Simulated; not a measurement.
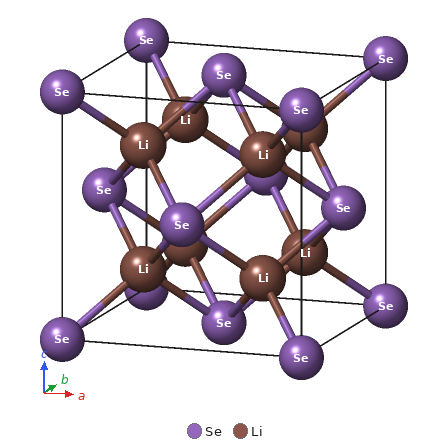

System: Li₂Se, space group Fm-3m (No. 225). The picture shows the conventional cell.

The given structure:
```xyz
3
Lattice="0.0000 3.0025 3.0025 3.0025 0.0000 3.0025 3.0025 3.0025 0.0000" Properties=species:S:1:pos:R:3 pbc="T T T"
Se    0.0000    0.0000    0.0000
Li    4.5038    4.5038    4.5038
Li    1.5012    1.5012    1.5012
```

Computed with an electronic-structure code: all-electron LAPW DFT, no spin polarisation; energies at scaled volumes of the given cell, shape and fractions fixed, counted from the fit's minimum, third-order Birch-Murnaghan fit. Level: r2SCAN.

- k mesh: 8×8×8
- occupations: Fermi–Dirac
- smearing width: 0.05 eV
- potentials: all electron LAPW, scalar relativistic
- program settings: basis error eV/atom 0.002

Predict the energy and pressure against volume. The volume takes the values 16.96, 17.32, 17.68, 18.05, 18.41, 18.77, 19.13 Å³/atom.

A third-order Birch–Murnaghan fit gives V0 = 17.86 Å³/atom, B0 = 35.2 GPa and B′ = 3.8. The energy is 5.46 meV/atom at volume 16.96 Å³/atom and 8.79 meV/atom at 19.13 Å³/atom; the lowest computed point is at volume 18.05 Å³/atom (0.20 meV/atom). The pressure falls from 2.04 GPa at volume 16.96 Å³/atom to −2.10 GPa at 19.13 Å³/atom, and changes sign near 17.87 Å³/atom.

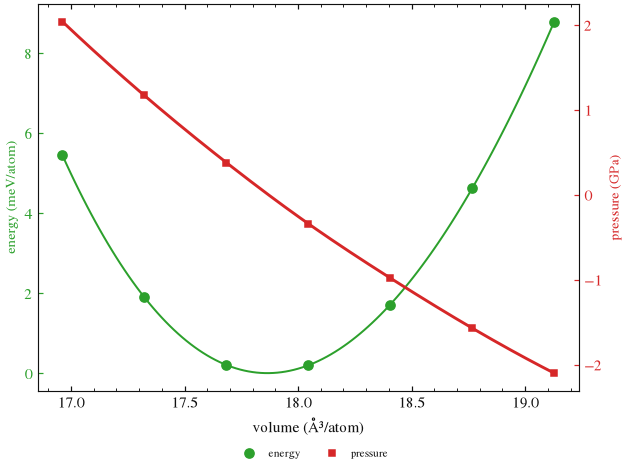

A run of the r2SCAN equation of state behind this (3 atoms in its input) took 20 s (wall time) on 2 threads of Arm Neoverse V1. The host was shared, so the time is rough. The program was a development build.
